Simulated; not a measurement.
# 2x4x5 LiH rock-salt block (Li20H20): one molecule under many settings

Aim: run 2x4x5 LiH rock-salt block (Li20H20) under a spread of inputs, and see what each costs and gives.

The runs use an electronic-structure code, Gaussian basis; the settings change from run to run.

2 further runs of the same task are left out: 2 that didn't finish.

**1. The molecule**

The structure was relaxed beforehand with PBE-D4/def2-SVP.

40 atoms, charge 0, spin multiplicity 1.

Atoms are counted from 1 here; the program's logs count them from 0.

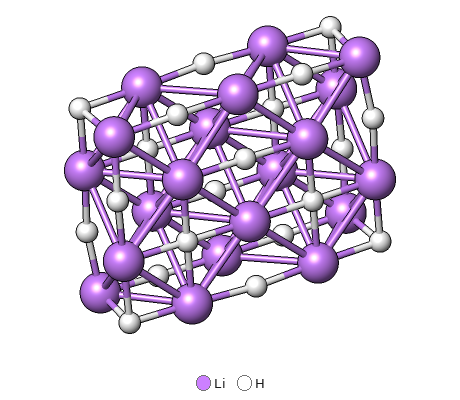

The geometry (lithium purple, hydrogen white).

**2. SVWN5/def2-mTZVPP**

Options: charge +1, multiplicity 2, relativity set to none.

in.yaml

```yaml
crystal:
  periodic: [false, false, false]
  atoms:
    - {symbol: Li, position_ang: [-0.848720, -2.746784, -3.693009]}
    - {symbol: H, position_ang: [-1.029668, -2.910637, -1.879604]}
    - {symbol: Li, position_ang: [-0.929851, -2.867342, 0.001132]}
    - {symbol: H, position_ang: [-1.030862, -2.910834, 1.881733]}
    - {symbol: Li, position_ang: [-0.851118, -2.747067, 3.695279]}
    - {symbol: H, position_ang: [-1.028671, -0.931314, -3.842075]}
    - {symbol: Li, position_ang: [-1.017334, -0.936138, -1.876486]}
    - {symbol: H, position_ang: [-1.018406, -0.954257, 0.001130]}
    - {symbol: Li, position_ang: [-1.018767, -0.936266, 1.878773]}
    - {symbol: H, position_ang: [-1.031510, -0.931601, 3.844081]}
    - {symbol: Li, position_ang: [-0.947306, 0.950025, -3.785493]}
    - {symbol: H, position_ang: [-0.969275, 0.959646, -1.888789]}
    - {symbol: Li, position_ang: [-0.977661, 0.973538, 0.001126]}
    - {symbol: H, position_ang: [-0.970894, 0.959611, 1.891058]}
    - {symbol: Li, position_ang: [-0.950282, 0.949833, 3.787598]}
    - {symbol: H, position_ang: [-0.945306, 2.824659, -3.768033]}
    - {symbol: Li, position_ang: [-0.951223, 2.859421, -1.893388]}
    - {symbol: H, position_ang: [-1.002714, 2.929035, 0.001190]}
    - {symbol: Li, position_ang: [-0.952852, 2.859449, 1.895764]}
    - {symbol: H, position_ang: [-0.948418, 2.824575, 3.770339]}
    - {symbol: H, position_ang: [0.946568, -2.823260, -3.766559]}
    - {symbol: Li, position_ang: [0.949366, -2.857930, -1.892143]}
    - {symbol: H, position_ang: [0.998429, -2.927759, 0.001781]}
    - {symbol: Li, position_ang: [0.948184, -2.858000, 1.895731]}
    - {symbol: H, position_ang: [0.944165, -2.823196, 3.770113]}
    - {symbol: Li, position_ang: [0.948483, -0.948537, -3.783929]}
    - {symbol: H, position_ang: [0.967310, -0.958223, -1.887481]}
    - {symbol: Li, position_ang: [0.973145, -0.972009, 0.001932]}
    - {symbol: H, position_ang: [0.965873, -0.958281, 1.891192]}
    - {symbol: Li, position_ang: [0.945822, -0.948487, 3.787618]}
    - {symbol: H, position_ang: [1.030076, 0.932886, -3.840203]}
    - {symbol: Li, position_ang: [1.015130, 0.937533, -1.875129]}
    - {symbol: H, position_ang: [1.013744, 0.955657, 0.001982]}
    - {symbol: Li, position_ang: [1.013659, 0.937568, 1.878982]}
    - {symbol: H, position_ang: [1.026981, 0.932819, 3.844117]}
    - {symbol: Li, position_ang: [0.849893, 2.748416, -3.691549]}
    - {symbol: H, position_ang: [1.027592, 2.912185, -1.878002]}
    - {symbol: Li, position_ang: [0.925748, 2.868759, 0.001959]}
    - {symbol: H, position_ang: [1.026157, 2.912215, 1.882030]}
    - {symbol: Li, position_ang: [0.846811, 2.748291, 3.695432]}
basis:
  gaussian: {orbitals: def2-mTZVPP}
total_charge: 1
magnetization: {spin_polarized: true, initial_magnetization: 1}
hamiltonian: {xc: {name: SVWN5}, pseudopotentials: {relativity: none}}
scf: {omitted_lower_state_checks: [starts]}
output: {forces: true}
```

The run is started by

```
$ dft run in.yaml --threads 4 --pin off --events-out ev --progress --plain --max-ram 6963MiB
```

Output:

```text
Functional definition: SVWN5
  name "SVWN5"
  cite "Dirac, Proc. Camb. Phil. Soc. 26, 376 (1930) doi:10.1017/S0305004100016108"
  cite "Slater, Phys. Rev. 81, 385 (1951) doi:10.1103/PhysRev.81.385"
  cite "Vosko, Wilk & Nusair, Can. J. Phys. 58, 1200 (1980) doi:10.1139/p80-159"
  exchange = slater_x
  correlation = vwn5_c
these checks for a lower state are left out or cut short: starts
3820 factors; their error is unknown
mean field evaluation 1: about -4331.4893 eV, gradient 4.0e1 eV
mean field evaluation 2: about -4316.0630 eV, gradient 5.4e1 eV
mean field evaluation 4: about -4346.5380 eV, gradient 5.8e0 eV
mean field evaluation 8: about -4346.9189 eV, gradient 1.1e0 eV
mean field evaluation 16: about -4346.7671 eV, gradient 6.7e-2 eV
mean field -4346.76718776 eV, -159.7407478057 hartree, gradient 1.4e-5 eV, S^2 0.750899; 0 other end points of the search recorded, 0 dependent functions left out
the calculation of the forces begins
reference -4346.76731447 eV, -159.7407524620 hartree; 40, 39 occupied and 280, 281 virtual orbitals, 3820 factors
Total energy: -4346.76731447 eV, -159.7407524620 hartree
Atom 0 at    -0.848720    -2.746784    -3.693009 Å, force    -0.085352    -0.059551    -0.161228 eV/Å
Atom 1 at    -1.029668    -2.910637    -1.879604 Å, force     0.190445     0.165087     0.103708 eV/Å
Atom 2 at    -0.929851    -2.867342     0.001132 Å, force    -0.032570    -0.103412    -0.000054 eV/Å
Atom 3 at    -1.030862    -2.910834     1.881733 Å, force     0.190476     0.165106    -0.103411 eV/Å
Atom 4 at    -0.851118    -2.747067     3.695279 Å, force    -0.085419    -0.059375     0.161112 eV/Å
Atom 5 at    -1.028671    -0.931314    -3.842075 Å, force     0.108604     0.037398     0.287329 eV/Å
Atom 6 at    -1.017334    -0.936138    -1.876486 Å, force     0.012443    -0.050820    -0.185042 eV/Å
Atom 7 at    -1.018406    -0.954257     0.001130 Å, force     0.083835     0.011964     0.000060 eV/Å
Atom 8 at    -1.018767    -0.936266     1.878773 Å, force     0.012405    -0.050924     0.184731 eV/Å
Atom 9 at    -1.031510    -0.931601     3.844081 Å, force     0.108837     0.037638    -0.286980 eV/Å
Atom 10 at    -0.947306     0.950025    -3.785493 Å, force     0.005661    -0.021940    -0.141535 eV/Å
Atom 11 at    -0.969275     0.959646    -1.888789 Å, force     0.051942     0.030006     0.125743 eV/Å
Atom 12 at    -0.977661     0.973538     0.001126 Å, force     0.003642     0.057256     0.000140 eV/Å
Atom 13 at    -0.970894     0.959611     1.891058 Å, force     0.052244     0.029925    -0.125728 eV/Å
Atom 14 at    -0.950282     0.949833     3.787598 Å, force     0.005392    -0.021954     0.141984 eV/Å
Atom 15 at    -0.945306     2.824659    -3.768033 Å, force     0.083460    -0.124373     0.270347 eV/Å
Atom 16 at    -0.951223     2.859421    -1.893388 Å, force    -0.030388     0.087849    -0.061272 eV/Å
Atom 17 at    -1.002714     2.929035     0.001190 Å, force     0.166983    -0.182011    -0.000011 eV/Å
Atom 18 at    -0.952852     2.859449     1.895764 Å, force    -0.030248     0.087765     0.061085 eV/Å
Atom 19 at    -0.948418     2.824575     3.770339 Å, force     0.083665    -0.124604    -0.270165 eV/Å
Atom 20 at     0.946568    -2.823260    -3.766559 Å, force    -0.084119     0.124628     0.269887 eV/Å
Atom 21 at     0.949366    -2.857930    -1.892143 Å, force     0.030542    -0.088076    -0.061535 eV/Å
Atom 22 at     0.998429    -2.927759     0.001781 Å, force    -0.166708     0.182255     0.000037 eV/Å
Atom 23 at     0.948184    -2.858000     1.895731 Å, force     0.030393    -0.087950     0.061495 eV/Å
Atom 24 at     0.944165    -2.823196     3.770113 Å, force    -0.084114     0.124432    -0.269810 eV/Å
Atom 25 at     0.948483    -0.948537    -3.783929 Å, force    -0.005212     0.022042    -0.141782 eV/Å
Atom 26 at     0.967310    -0.958223    -1.887481 Å, force    -0.052394    -0.029904     0.125412 eV/Å
Atom 27 at     0.973145    -0.972009     0.001932 Å, force    -0.003304    -0.057410    -0.000274 eV/Å
Atom 28 at     0.965873    -0.958281     1.891192 Å, force    -0.052198    -0.029661    -0.125353 eV/Å
Atom 29 at     0.945822    -0.948487     3.787618 Å, force    -0.005604     0.021616     0.141631 eV/Å
Atom 30 at     1.030076     0.932886    -3.840203 Å, force    -0.109333    -0.037420     0.286609 eV/Å
Atom 31 at     1.015130     0.937533    -1.875129 Å, force    -0.011850     0.050887    -0.185106 eV/Å
Atom 32 at     1.013744     0.955657     0.001982 Å, force    -0.083359    -0.011922    -0.000191 eV/Å
Atom 33 at     1.013659     0.937568     1.878982 Å, force    -0.012052     0.050811     0.185172 eV/Å
Atom 34 at     1.026981     0.932819     3.844117 Å, force    -0.109064    -0.037325    -0.286770 eV/Å
Atom 35 at     0.849893     2.748416    -3.691549 Å, force     0.085286     0.059213    -0.161152 eV/Å
Atom 36 at     1.027592     2.912185    -1.878002 Å, force    -0.190356    -0.164969     0.102873 eV/Å
Atom 37 at     0.925748     2.868759     0.001959 Å, force     0.032513     0.103375     0.000016 eV/Å
Atom 38 at     1.026157     2.912215     1.882030 Å, force    -0.190498    -0.165051    -0.103080 eV/Å
Atom 39 at     0.846811     2.748291     3.695432 Å, force     0.085377     0.059399     0.161105 eV/Å
Dipole moment:    -0.000340     0.000423     0.000127 e Å
Checks for a lower state left out: starts
```

It took 19 s on 4 threads of AMD EPYC 7R43, shared host; peak memory 1 GiB.

Largest force 0.309 eV/Å, ⟨S²⟩ 0.751.

**3. r2SCAN50/cc-pVDZ**

Options: a grid of angular degree 11, relativity set to none.

Changes to in.yaml since step 2:

```diff
@@ -44,7 +44,4 @@
 basis:
-  gaussian: {orbitals: def2-mTZVPP}
-total_charge: 1
-magnetization: {spin_polarized: true, initial_magnetization: 1}
-hamiltonian: {xc: {name: SVWN5}, pseudopotentials: {relativity: none}}
+  gaussian: {orbitals: cc-pVDZ, final_grid: {core_spheres: 5, valence_spheres: 4, degree: 11}}
+hamiltonian: {xc: {name: r2SCAN50}, pseudopotentials: {relativity: none}}
 scf: {omitted_lower_state_checks: [starts]}
-output: {forces: true}
```

Same command.

Output:

```text
Functional definition: r2SCAN50
  name "r2SCAN50"
  cite "Bursch, Neugebauer, Ehlert & Grimme, J. Chem. Phys. 156, 134105 (2022) doi:10.1063/5.0086040"
  cite "Furness, Kaplan, Ning, Perdew & Sun, J. Phys. Chem. Lett. 11, 8208 (2020) doi:10.1021/acs.jpclett.0c02405"
  cite "Furness, Kaplan, Ning, Perdew & Sun, J. Phys. Chem. Lett. 11, 9248 (2020) doi:10.1021/acs.jpclett.0c03077"
  parent r2scan
  parameter a = 0.5
  parameter k0 = 0.174
  parameter k1 = 0.065
  parameter a1 = 4.9479
  exchange = (1 - a)*r2scan_x(k0 = k0, k1 = k1, a1 = a1) + a*exact_x
  correlation = r2scan_c
these checks for a lower state are left out or cut short: starts
3660 factors; their error is unknown
mean field evaluation 1: about -4422.0310 eV, gradient 3.9e1 eV
mean field evaluation 2: about -4428.2126 eV, gradient 1.7e1 eV
mean field evaluation 4: about -4429.6600 eV, gradient 3.8e-1 eV
mean field evaluation 8: about -4429.7397 eV, gradient 1.6e-1 eV
mean field -4429.73983872 eV, -162.7899364873 hartree, gradient 3.6e-5 eV, S^2 0.000000; 0 other end points of the search recorded, 0 dependent functions left out
reference -4429.73989115 eV, -162.7899384142 hartree; 40, 40 occupied and 340, 340 virtual orbitals, 3660 factors
Total energy: -4429.73989115 eV, -162.7899384142 hartree
Checks for a lower state left out: starts
```

Wall time 27 s (4 threads of AMD EPYC 7R43, shared host); peak memory 1.4 GiB.

**4. revPBE/def2-SVP**

Options: multiplicity 3, atoms shaken by 0.08 Å, the search for lower states set to full.

in.yaml

```yaml
crystal:
  periodic: [false, false, false]
  atoms:
    - {symbol: Li, position_ang: [-0.919195, -2.782214, -3.674805]}
    - {symbol: H, position_ang: [-1.037765, -2.846788, -1.917224]}
    - {symbol: Li, position_ang: [-0.967381, -2.760094, 0.049215]}
    - {symbol: H, position_ang: [-0.888582, -3.022530, 1.851625]}
    - {symbol: Li, position_ang: [-0.780119, -2.789162, 3.670239]}
    - {symbol: H, position_ang: [-1.017409, -0.985960, -3.747090]}
    - {symbol: Li, position_ang: [-0.948693, -0.900240, -2.035098]}
    - {symbol: H, position_ang: [-0.998662, -0.992836, -0.084554]}
    - {symbol: Li, position_ang: [-0.930090, -0.927657, 1.768395]}
    - {symbol: H, position_ang: [-1.105935, -1.050740, 3.796845]}
    - {symbol: Li, position_ang: [-0.870702, 0.942729, -3.931389]}
    - {symbol: H, position_ang: [-1.005922, 0.833252, -1.783468]}
    - {symbol: Li, position_ang: [-1.017333, 1.076221, 0.024335]}
    - {symbol: H, position_ang: [-0.980845, 1.038953, 1.941775]}
    - {symbol: Li, position_ang: [-0.956111, 1.025261, 3.885496]}
    - {symbol: H, position_ang: [-0.783032, 2.665516, -3.720666]}
    - {symbol: Li, position_ang: [-0.914555, 2.925176, -1.781775]}
    - {symbol: H, position_ang: [-1.058289, 3.019994, 0.027741]}
    - {symbol: Li, position_ang: [-1.056245, 2.889628, 1.866089]}
    - {symbol: H, position_ang: [-0.996872, 2.757880, 3.833583]}
    - {symbol: H, position_ang: [0.852662, -2.803775, -3.798210]}
    - {symbol: Li, position_ang: [0.856081, -2.891784, -1.791675]}
    - {symbol: H, position_ang: [0.896999, -2.839260, -0.034870]}
    - {symbol: Li, position_ang: [0.799821, -2.759626, 1.973142]}
    - {symbol: H, position_ang: [0.807317, -2.898811, 3.736730]}
    - {symbol: Li, position_ang: [0.887599, -1.040487, -3.673031]}
    - {symbol: H, position_ang: [0.923968, -0.869916, -1.951754]}
    - {symbol: Li, position_ang: [0.976720, -0.857840, -0.037440]}
    - {symbol: H, position_ang: [0.901532, -0.860819, 1.893085]}
    - {symbol: Li, position_ang: [1.009453, -0.965130, 3.727864]}
    - {symbol: H, position_ang: [1.084012, 0.927348, -3.864175]}
    - {symbol: Li, position_ang: [1.095181, 0.955106, -1.687991]}
    - {symbol: H, position_ang: [1.119185, 0.897805, 0.105489]}
    - {symbol: Li, position_ang: [0.963807, 0.818679, 1.750074]}
    - {symbol: H, position_ang: [1.090713, 1.052353, 3.792729]}
    - {symbol: Li, position_ang: [0.874632, 2.656118, -3.525742]}
    - {symbol: H, position_ang: [1.195718, 2.968454, -1.992218]}
    - {symbol: Li, position_ang: [0.852027, 2.838478, -0.088038]}
    - {symbol: H, position_ang: [0.914720, 2.759430, 1.924716]}
    - {symbol: Li, position_ang: [0.921851, 2.897026, 3.645220]}
basis:
  gaussian: {orbitals: def2-SVP}
magnetization: {spin_polarized: true, initial_magnetization: 2}
hamiltonian: {xc: {name: revPBE}}
scf: {lower_state_search: full}
output: {forces: true}
```

The command is unchanged.

Output:

```text
Functional definition: revPBE
  name "revPBE"
  cite "Zhang & Yang, Phys. Rev. Lett. 80, 890 (1998) doi:10.1103/PhysRevLett.80.890"
  cite "Perdew, Burke & Ernzerhof, Phys. Rev. Lett. 77, 3865 (1996) doi:10.1103/PhysRevLett.77.3865"
  parameter kappa = 1.245
  parameter beta = 0.06672455060314922
  exchange = pbe_x(kappa = kappa, mu = beta*pi^2/3)
  correlation = pbe_c(beta = beta)
3880 factors; their error is unknown
mean field evaluation 1: about -4399.7220 eV, gradient 4.6e1 eV
mean field evaluation 2: about -4095.0376 eV, gradient 1.3e2 eV
mean field evaluation 4: about -4416.8092 eV, gradient 2.1e1 eV
mean field evaluation 8: about -4423.3442 eV, gradient 5.2e0 eV
mean field evaluation 16: about -4423.5173 eV, gradient 3.6e0 eV
mean field evaluation 32: about -4423.4698 eV, gradient 5.6e-5 eV
mean field evaluation 64: about -4423.4359 eV, gradient 1.3e0 eV
mean field evaluation 96: about -4422.2954 eV, gradient 2.8e0 eV
mean field evaluation 128: about -4423.4187 eV, gradient 1.8e-3 eV
mean field evaluation 160: about -4417.1391 eV, gradient 2.0e1 eV
mean field evaluation 192: about -4421.4274 eV, gradient 6.2e0 eV
mean field -4423.46980651 eV, -162.5595170539 hartree, gradient 2.8e-6 eV, S^2 2.001067; 12 other end points of the search recorded, 0 dependent functions left out
the calculation of the forces begins
reference -4423.46994980 eV, -162.5595223197 hartree; 41, 39 occupied and 239, 241 virtual orbitals, 3880 factors
Total energy: -4423.46994980 eV, -162.5595223197 hartree
Atom 0 at    -0.919195    -2.782214    -3.674805 Å, force    -0.079764    -0.098332    -0.276986 eV/Å
Atom 1 at    -1.037765    -2.846788    -1.917224 Å, force    -0.074884    -0.106155     0.325068 eV/Å
Atom 2 at    -0.967381    -2.760094     0.049215 Å, force    -0.162812    -0.401979    -0.308540 eV/Å
Atom 3 at    -0.888582    -3.022530     1.851625 Å, force    -0.476496     0.189645    -0.033859 eV/Å
Atom 4 at    -0.780119    -2.789162     3.670239 Å, force    -1.056997    -0.105139     0.210107 eV/Å
Atom 5 at    -1.017409    -0.985960    -3.747090 Å, force    -0.132720     0.237628    -0.398005 eV/Å
Atom 6 at    -0.948693    -0.900240    -2.035098 Å, force    -0.439156    -0.084427     0.774984 eV/Å
Atom 7 at    -0.998662    -0.992836    -0.084554 Å, force    -0.087556     0.375500     0.125401 eV/Å
Atom 8 at    -0.930090    -0.927657     1.768395 Å, force    -0.740746     0.224673     0.559969 eV/Å
Atom 9 at    -1.105935    -1.050740     3.796845 Å, force     0.143970     0.366183    -0.079710 eV/Å
Atom 10 at    -0.870702     0.942729    -3.931389 Å, force    -0.052371    -0.243180     0.143230 eV/Å
Atom 11 at    -1.005922     0.833252    -1.783468 Å, force    -0.006853     0.695861    -0.060527 eV/Å
Atom 12 at    -1.017333     1.076221     0.024335 Å, force    -0.549464    -0.397172     0.066410 eV/Å
Atom 13 at    -0.980845     1.038953     1.941775 Å, force    -0.198234    -0.315452    -0.300262 eV/Å
Atom 14 at    -0.956111     1.025261     3.885496 Å, force     0.042792    -0.434743    -0.163939 eV/Å
Atom 15 at    -0.783032     2.665516    -3.720666 Å, force    -0.560081     0.457631     0.167322 eV/Å
Atom 16 at    -0.914555     2.925176    -1.781775 Å, force    -0.349770    -0.124092    -0.641529 eV/Å
Atom 17 at    -1.058289     3.019994     0.027741 Å, force     0.198895    -0.120285    -0.131887 eV/Å
Atom 18 at    -1.056245     2.889628     1.866089 Å, force     0.041611    -0.050297     0.362476 eV/Å
Atom 19 at    -0.996872     2.757880     3.833583 Å, force     0.105295     0.520967    -0.145021 eV/Å
Atom 20 at     0.852662    -2.803775    -3.798210 Å, force     0.090979    -0.343154     0.209034 eV/Å
Atom 21 at     0.856081    -2.891784    -1.791675 Å, force     0.293329     0.079237    -0.414583 eV/Å
Atom 22 at     0.896999    -2.839260    -0.034870 Å, force     0.120884    -0.089127     0.317622 eV/Å
Atom 23 at     0.799821    -2.759626     1.973142 Å, force     0.874775    -0.309541    -0.633900 eV/Å
Atom 24 at     0.807317    -2.898811     3.736730 Å, force     0.886554     0.143424     0.103115 eV/Å
Atom 25 at     0.887599    -1.040487    -3.673031 Å, force     0.466279     0.426591    -0.492087 eV/Å
Atom 26 at     0.923968    -0.869916    -1.951754 Å, force     0.197732    -0.314871     0.504056 eV/Å
Atom 27 at     0.976720    -0.857840    -0.037440 Å, force     0.279856    -0.631281    -0.108425 eV/Å
Atom 28 at     0.901532    -0.860819     1.893085 Å, force     0.147675    -0.639003    -0.125321 eV/Å
Atom 29 at     1.009453    -0.965130     3.727864 Å, force    -0.016136     0.211439     0.294776 eV/Å
Atom 30 at     1.084012     0.927348    -3.864175 Å, force    -0.041264    -0.265733     0.093041 eV/Å
Atom 31 at     1.095181     0.955106    -1.687991 Å, force     0.291906    -0.146454    -0.744367 eV/Å
Atom 32 at     1.119185     0.897805     0.105489 Å, force    -0.144909     0.429283    -0.605193 eV/Å
Atom 33 at     0.963807     0.818679     1.750074 Å, force     0.319036     0.906560     0.993234 eV/Å
Atom 34 at     1.090713     1.052353     3.792729 Å, force    -0.029321    -0.371486     0.059237 eV/Å
Atom 35 at     0.874632     2.656118    -3.525742 Å, force     0.473960     0.032277    -0.938910 eV/Å
Atom 36 at     1.195718     2.968454    -1.992218 Å, force    -0.229390    -0.017747     1.186060 eV/Å
Atom 37 at     0.852027     2.838478    -0.088038 Å, force     0.601301     0.217428     0.524243 eV/Å
Atom 38 at     0.914720     2.759430     1.924716 Å, force     0.053300     0.447568    -0.552594 eV/Å
Atom 39 at     0.921851     2.897026     3.645220 Å, force    -0.201207    -0.352242     0.136260 eV/Å
Dipole moment:    -0.160761     0.059538     0.143303 e Å
```

Wall time 4 min (4 threads of AMD EPYC 7R43, shared host); peak memory 2.3 GiB.

Largest force 1.382 eV/Å, dipole 1.07 D, ⟨S²⟩ 2.001.

**5. All runs side by side**

| level | charge | multiplicity | geometry | functions | energy (eV) | time |
| --- | --- | --- | --- | --- | --- | --- |
| SVWN5/def2-mTZVPP | 1 | 2 | relaxed | 320 | -4346.767 | 19 s |
| r2SCAN50/cc-pVDZ | 0 | 1 | relaxed | 380 | -4429.740 | 27 s |
| revPBE/def2-SVP | 0 | 3 | shaken | 280 | -4423.470 | 4 min |

**6. Outcome**

| quantity | value |
| --- | --- |
| runs | 3 |
| quickest | SVWN5/def2-mTZVPP, 19 s |
| slowest | revPBE/def2-SVP, 4 min |

In words: The runs differ in state or geometry as well as level, so their energies can't be set against each other. revPBE/def2-SVP took 13 times as long as SVWN5/def2-mTZVPP. The jobs differ in tasks and options as well as level.
